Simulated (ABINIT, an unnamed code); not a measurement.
**AgBr (Fm-3m): modes at Γ and the response to a field**

Aim: the zone-centre modes of AgBr (Fm-3m).

Main program and level: ABINIT 10.8.3; DFT LDA, scalar-relativistic, plane waves, PseudoDojo norm-conserving pseudopotentials.

The database entry behind the starting cell differs from later determinations by our own check (about 0.6 % short of the room-temperature cell), so it need not match the best structure at ambient conditions.

## 1. Starting point

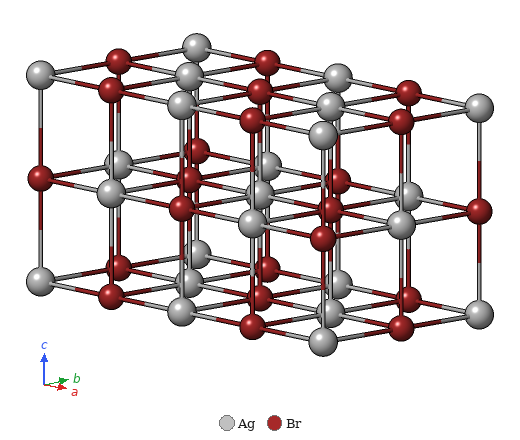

The cell as given, from a free direction (silver light grey, bromine red). 2×1×1 cells are drawn. This picture shows the conventional cell, with its axes. Some periodic images of atoms are drawn too.

Structure file:

```cif
data_structure
_symmetry_space_group_name_H-M 'Fm-3m'
_symmetry_Int_Tables_number 225
_cell_length_a 5.5838
_cell_length_b 5.5838
_cell_length_c 5.5838
_cell_angle_alpha 90.000
_cell_angle_beta 90.000
_cell_angle_gamma 90.000
_cell_volume 174.09
loop_
_atom_site_label
_atom_site_type_symbol
_atom_site_symmetry_multiplicity
_atom_site_Wyckoff_symbol
_atom_site_fract_x
_atom_site_fract_y
_atom_site_fract_z
_atom_site_occupancy
Ag1 Ag 4 a 0.00000 0.00000 0.00000 1
Br1 Br 4 b 0.50000 0.00000 0.00000 1
```

## 2. Relaxation

The harmonic expansion needs vanishing forces, and a free crystal bears no stress, so cell and atoms are brought to rest. Stress is more sensitive to the basis than forces are: the last 3 Ha under the cutoff are smoothed with ecutsm, and the cutoff is raised above that of the later runs.

The starting cell comes from a relaxation made beforehand in the unnamed code (LDA, PseudoDojo NC).

Contents of relax.abi:

```
# relaxation
ionmov 2
optcell 2
dilatmx 1.08
ntime 40
tolmxf 1.0d-05
tolvrs 1.0d-14
prtwf 0
prtden 0
chksymtnons 0

# basis, mesh and filling
ecut 48.0
ecutsm 3.0
ngkpt 10 10 10
nshiftk 1
shiftk 0.0 0.0 0.0
istwfk *1
occopt 1
nband 13
nstep 100
diemac 9.0
prtebands 0
prtgsr 0
useylm 1

# cell and atoms
acell 3*1.0 Angstrom
rprim 
    0.0 2.791890217 2.791890217
    2.791890217 0.0 2.791890217
    2.791890217 2.791890217 0.0
ntypat 2
znucl 47 35
natom 2
typat 1 2
xred 
    0.0 0.0 0.0
    0.5 0.5 0.5
pp_dirpath "./pseudo"
pseudos "Ag.upf, Br.upf"
```

Started as:

```
$ OMP_NUM_THREADS=1 mpirun -n 4 abinit relax.abi > relax.log
```

Numbers of over 12 decimals in the logs are rounded to 6 here.

relax.abo, the main output file:

```text
[banners, grids, parts of the stress and lines that vanish by symmetry left out]
- input  file    -> relax.abi
- output file    -> relax.abo
- root for input  files -> relaxi
[...]
Symmetries : space group Fm -3 m (#225); Bravais cF (face-center cubic)
[...]
mpw =        5961          nfft =      157464          nkpt =          47
[...]
== DATASET  1 ==================================================================
[...]
cutoff_energies: {ecut:  48.0, pawecutdg:  -1.0, }
[...]
ETOT  1  -168.55126494885    -1.686E+02 2.335E-01 1.219E+04
 ETOT  2  -168.88597565508    -3.347E-01 2.725E-01 2.730E+04
 ETOT  3  -170.55263109137    -1.667E+00 1.460E-01 3.587E+03
 ETOT  4  -170.69408753119    -1.415E-01 5.826E-03 1.456E+03
 ETOT  5  -170.76545451178    -7.137E-02 1.019E-03 3.345E+02
[...]
At SCF step   20       vres2   =  4.37E-17 < tolvrs=  1.00E-14 =>converged.
[...]
sigma(1 1)=  3.79109476E-07  sigma(3 2)=  0.00000000E+00
  sigma(2 2)=  3.79109476E-07  sigma(3 1)=  0.00000000E+00
  sigma(3 3)=  3.79109476E-07  sigma(2 1)=  0.00000000E+00
[...]
convergence: {deltae:  7.844E-12, res2:  4.366E-17, residm:  3.825E-17, diffor: null, }
etotal    :  -1.70786939E+02
[...]
ETOT  1  -170.78693839991    -1.708E+02 6.951E-11 1.824E-03
[...]
At SCF step   10       vres2   =  2.01E-15 < tolvrs=  1.00E-14 =>converged.
[...]
sigma(1 1)=  3.05602705E-07  sigma(3 2)=  0.00000000E+00
  sigma(2 2)=  3.05602705E-07  sigma(3 1)=  0.00000000E+00
  sigma(3 3)=  3.05602705E-07  sigma(2 1)=  0.00000000E+00
[...]
convergence: {deltae: -7.191E-12, res2:  2.013E-15, residm:  9.662E-17, diffor: null, }
etotal    :  -1.70786939E+02
[...]
ETOT  1  -170.78693636413    -1.708E+02 1.284E-09 3.150E-02
[...]
ETOT 10  -170.78693853249    -2.501E-12 1.699E-15 4.476E-14
 ETOT 11  -170.78693853248     1.023E-11 4.841E-16 4.598E-16
 At SCF step   11       vres2   =  4.60E-16 < tolvrs=  1.00E-14 =>converged.
[...]
sigma(1 1)= -5.24377035E-11  sigma(3 2)=  0.00000000E+00
  sigma(2 2)= -5.24376879E-11  sigma(3 1)=  0.00000000E+00
  sigma(3 3)= -5.24376913E-11  sigma(2 1)=  0.00000000E+00
[...]
convergence: {deltae:  1.023E-11, res2:  4.598E-16, residm:  4.841E-16, diffor: null, }
etotal    :  -1.70786939E+02
[...]
At Broyd/MD step   3, gradients are converged :
[...]
sigma(1 1)= -5.24377035E-11  sigma(3 2)=  0.00000000E+00
  sigma(2 2)= -5.24376879E-11  sigma(3 1)=  0.00000000E+00
  sigma(3 3)= -5.24376913E-11  sigma(2 1)=  0.00000000E+00
[...]
- sigma(1 1)= -1.54277050E-06  sigma(3 2)=  0.00000000E+00
- sigma(2 2)= -1.54277004E-06  sigma(3 1)=  0.00000000E+00
- sigma(3 3)= -1.54277014E-06  sigma(2 1)=  0.00000000E+00
[...]
fcart     -0.0000000000E+00 -0.0000000000E+00 -0.0000000000E+00
           strten     -5.2437703485E-11 -5.2437687872E-11 -5.2437691342E-11
================================================================================

[key lines of the parts left out:]
pressure_GPa:   1.5428E-06
Total energy (etotal) [Ha]= -1.70786938532477E+02
```

Wall time 2.7 min (4 MPI ranks of Intel Xeon at 2.70GHz, shared host).

Little changed from the start: no atom moved by 0.005 Å and no cell edge by 0.1 %.

Numbers from this step:

- volume per atom: 21.76 Å³
- pressure: 1.54e-6 GPa

## 3. Ground state

The response is built on these wavefunctions, so the potential is converged far more tightly than an energy would need. The mesh is shifted off Γ, since shifted meshes converge sums over the zone faster.

Contents of gs.abi:

```
# ground state
tolvrs 1.0d-16
prtden 1
prtwf 1

# basis, mesh and filling
ecut 39.0
ngkpt 8 8 8
nshiftk 4
shiftk 
    0.5 0.5 0.5
    0.5 0.0 0.0
    0.0 0.5 0.0
    0.0 0.0 0.5
istwfk *1
occopt 1
nband 13
nstep 100
diemac 9.0
prtebands 0
prtgsr 0
useylm 1

# cell and atoms
acell 3*1.0 Angstrom
rprim 
    0.0 2.791726477 2.791726477
    2.791726477 0.0 2.791726477
    2.791726477 2.791726477 0.0
ntypat 2
znucl 47 35
natom 2
typat 1 2
xred 
    0.0 0.0 0.0
    0.5 0.5 0.5
pp_dirpath "./pseudo"
pseudos "Ag.upf, Br.upf"
```

Started as:

```
$ OMP_NUM_THREADS=1 mpirun -n 4 abinit gs.abi > gs.log
```

gs.abo, the main output file:

```text
[banners, grids, parts of the stress and lines that vanish by symmetry left out]
- input  file    -> gs.abi
- output file    -> gs.abo
- root for input  files -> gsi
[...]
Symmetries : space group Fm -3 m (#225); Bravais cF (face-center cubic)
[...]
mpw =        3449          nfft =       91125          nkpt =          60
[...]
== DATASET  1 ==================================================================
[...]
cutoff_energies: {ecut:  39.0, pawecutdg:  -1.0, }
[...]
ETOT  1  -168.77899483380    -1.688E+02 2.092E-01 6.182E+03
 ETOT  2  -169.13035482289    -3.514E-01 1.659E-01 1.374E+04
 ETOT  3  -170.59239633586    -1.462E+00 1.552E-01 1.764E+03
 ETOT  4  -170.70596665173    -1.136E-01 3.241E-03 7.342E+02
 ETOT  5  -170.76468986613    -5.872E-02 7.870E-04 1.962E+02
[...]
ETOT 21  -170.78679127085    -9.948E-13 1.853E-18 1.805E-16
 ETOT 22  -170.78679127085     4.547E-13 4.961E-19 4.600E-17
 At SCF step   22       vres2   =  4.60E-17 < tolvrs=  1.00E-16 =>converged.
[...]
sigma(1 1)=  9.16684299E-06  sigma(3 2)=  0.00000000E+00
  sigma(2 2)=  9.16684299E-06  sigma(3 1)=  0.00000000E+00
  sigma(3 3)=  9.16684299E-06  sigma(2 1)=  0.00000000E+00
[...]
convergence: {deltae:  4.547E-13, res2:  4.600E-17, residm:  4.961E-19, diffor: null, }
etotal    :  -1.70786791E+02
[...]
sigma(1 1)=  9.16684299E-06  sigma(3 2)=  0.00000000E+00
  sigma(2 2)=  9.16684299E-06  sigma(3 1)=  0.00000000E+00
  sigma(3 3)=  9.16684299E-06  sigma(2 1)=  0.00000000E+00
[...]
- sigma(1 1)=  2.69697832E-01  sigma(3 2)=  0.00000000E+00
- sigma(2 2)=  2.69697832E-01  sigma(3 1)=  0.00000000E+00
- sigma(3 3)=  2.69697832E-01  sigma(2 1)=  0.00000000E+00
[...]
fcart     -0.0000000000E+00 -0.0000000000E+00 -0.0000000000E+00
           strten      9.1668429876E-06  9.1668429876E-06  9.1668429876E-06
================================================================================

[key lines of the parts left out:]
pressure_GPa:  -2.6970E-01
```

The job ended after 59 s (4 MPI ranks).

Numbers from this step:

```yaml
pressure: -0.2697 GPa
```

The cell stands at -0.27 GPa: the relaxation ran with a smoothed and higher cutoff and on another k mesh.

## 4. Empty bands

Empty bands on the ground state's density check that the gap assumed so far is there in this cell.

Contents of gap.abi:

```
# empty bands on the ground state's density
iscf -2
getden_filepath "gso_DEN"
tolwfr 1.0d-12
nbdbuf 2
prtwf 0

# basis, mesh and filling
ecut 39.0
ngkpt 12 12 12
nshiftk 1
shiftk 0.0 0.0 0.0
istwfk *1
occopt 1
nband 17
nstep 100
diemac 9.0
prtebands 0
prtgsr 0
useylm 1

# cell and atoms
acell 3*1.0 Angstrom
rprim 
    0.0 2.791726477 2.791726477
    2.791726477 0.0 2.791726477
    2.791726477 2.791726477 0.0
ntypat 2
znucl 47 35
natom 2
typat 1 2
xred 
    0.0 0.0 0.0
    0.5 0.5 0.5
pp_dirpath "./pseudo"
pseudos "Ag.upf, Br.upf"
```

Started as:

```
$ OMP_NUM_THREADS=1 mpirun -n 4 abinit gap.abi > gap.log
```

gap.abo, the main output file:

```text
[banners, grids, parts of the stress and lines that vanish by symmetry left out]
- input  file    -> gap.abi
- output file    -> gap.abo
- root for input  files -> gapi
[...]
Symmetries : space group Fm -3 m (#225); Bravais cF (face-center cubic)
[...]
mpw =        3479          nfft =       91125          nkpt =          72
[...]
== DATASET  1 ==================================================================
[...]
cutoff_energies: {ecut:  39.0, pawecutdg:  -1.0, }
[...]
-outvars: echo values of variables after computation
            acell      1.8897261259E+00  1.8897261259E+00  1.8897261259E+00 Bohr
================================================================================
```

It took 28 s on 4 MPI ranks; 1.8 min of CPU time.

This step gave:

- gap on the k-mesh: 0.3804 eV

In this cell the gap on the mesh is 0.38 eV, indirect (smallest direct 2.6 eV), so fixed occupations hold.

## 5. Linear response at Γ

The derivative of the wavefunctions by k comes first, since the response to a field is built on it; then the field and the displacements that symmetry doesn't supply are solved at q = 0.

It reads the wavefunctions written in step 3.

Contents of dfpt_gamma.abi:

```
ndtset 2

# common to the responses
getwfk_filepath "gso_WFK"
kptopt 2
nqpt 1
qpt 0.0 0.0 0.0
asr 0
chneut 0

# d/dk
rfelfd1 2
rfdir1 1 1 1
iscf1 -3
tolwfr1 1.0d-20

# displacements, field
rfphon2 1
rfatpol2 1 2
rfdir2 1 1 1
rfelfd2 3
getddk2 1
tolvrs2 1.0d-10
prtwf2 0

# basis, mesh and filling
ecut 39.0
ngkpt 8 8 8
nshiftk 4
shiftk 
    0.5 0.5 0.5
    0.5 0.0 0.0
    0.0 0.5 0.0
    0.0 0.0 0.5
istwfk *1
occopt 1
nband 13
nstep 100
diemac 9.0
prtebands 0
prtgsr 0
useylm 1

# cell and atoms
acell 3*1.0 Angstrom
rprim 
    0.0 2.791726477 2.791726477
    2.791726477 0.0 2.791726477
    2.791726477 2.791726477 0.0
ntypat 2
znucl 47 35
natom 2
typat 1 2
xred 
    0.0 0.0 0.0
    0.5 0.5 0.5
pp_dirpath "./pseudo"
pseudos "Ag.upf, Br.upf"
```

Started as:

```
$ OMP_NUM_THREADS=1 mpirun -n 4 abinit dfpt_gamma.abi > dfpt_gamma.log
```

dfpt_gamma.abo, the main output file:

```text
[banners, grids, parts of the stress and lines that vanish by symmetry left out]
- input  file    -> dfpt_gamma.abi
- output file    -> dfpt_gamma.abo
- root for input  files -> dfpt_gammai
[...]
DATASET    1 : space group Fm -3 m (#225); Bravais cF (face-center cubic)
[...]
nfft =       91125          nkpt =        1024
[...]
DATASET    2 : space group Fm -3 m (#225); Bravais cF (face-center cubic)
[...]
nfft =       91125          nkpt =        1024
[...]
== DATASET  1 ==================================================================
[...]
cutoff_energies: {ecut:  39.0, pawecutdg:  -1.0, }
[...]
- 35.00000   7.00000  180309                  znucl, zion, pspdat
[...]
Perturbation : derivative vs k along direction   1
[...]
-ETOT  1  -28.618159745903     -2.862E+01 7.638E-01 0.000E+00
 ETOT  2  -28.934523178545     -3.164E-01 3.477E-02 0.000E+00
 ETOT  3  -28.948027249812     -1.350E-02 3.055E-03 0.000E+00
 ETOT  4  -28.948904748997     -8.775E-04 3.730E-04 0.000E+00
 ETOT  5  -28.948972722099     -6.797E-05 4.940E-05 0.000E+00
[...]
At SCF step   24   max residual=  9.99E-21 < tolwfr=  1.00E-20 =>converged.
[...]
Perturbation : derivative vs k along direction   2
[...]
-ETOT  1  -28.618159745503     -2.862E+01 7.638E-01 0.000E+00
[...]
At SCF step   24   max residual=  1.00E-20 < tolwfr=  1.00E-20 =>converged.
[...]
Perturbation : derivative vs k along direction   3
[...]
-ETOT  1  -28.618159745103     -2.862E+01 7.638E-01 0.000E+00
[...]
At SCF step   24   max residual=  9.99E-21 < tolwfr=  1.00E-20 =>converged.
[...]
1        1       1.2203488707   -0.0000000000
     1        2       0.6101744353   -0.0000000000
     1        3       0.6101744353    0.0000000000
     2        1       0.6101744353   -0.0000000000
     2        2       1.2203488707   -0.0000000000
     2        3       0.6101744353    0.0000000000
     3        1       0.6101744353    0.0000000000
     3        2       0.6101744353    0.0000000000
     3        3       1.2203488707    0.0000000000
[...]
== DATASET  2 ==================================================================
[...]
cutoff_energies: {ecut:  39.0, pawecutdg:  -1.0, }
[...]
Perturbation : displacement of atom   1   along direction   1
[...]
-ETOT  1   8.032490     -1.227E+04 5.284E+01 8.752E+02
[...]
At SCF step   13       vres2   =  5.25E-11 < tolvrs=  1.00E-10 =>converged.
[...]
Perturbation : displacement of atom   2   along direction   1
[...]
-ETOT  1   2.260388     -4.639E+02 4.338E+00 2.472E+02
[...]
ETOT 11  0.907987     -8.265E-11 3.947E-10 8.213E-10
 ETOT 12  0.907987     -1.245E-11 3.632E-11 3.062E-11
 At SCF step   12       vres2   =  3.06E-11 < tolvrs=  1.00E-10 =>converged.
[...]
Perturbation : homogeneous electric field along direction   1
[...]
...

     iter   2DEtotal(Ha)        deltaE(Ha) residm    vres2
```

It took 45 min on 4 MPI ranks.

The run was cut off at its time limit.

(Part 1 of 2 ends here.)

[Host names and launcher messages were left out of these logs when they were recorded.]

[Logs are printed without paths, hosts, clocks, repeated set-up lines and the standing remarks that a program may print on its own settings, such as how far it seeks lower states.]

[Hosts, paths, dates, database ids (printed as entryN), source tags and the programs' standing remarks are cut or masked in the printed files.]
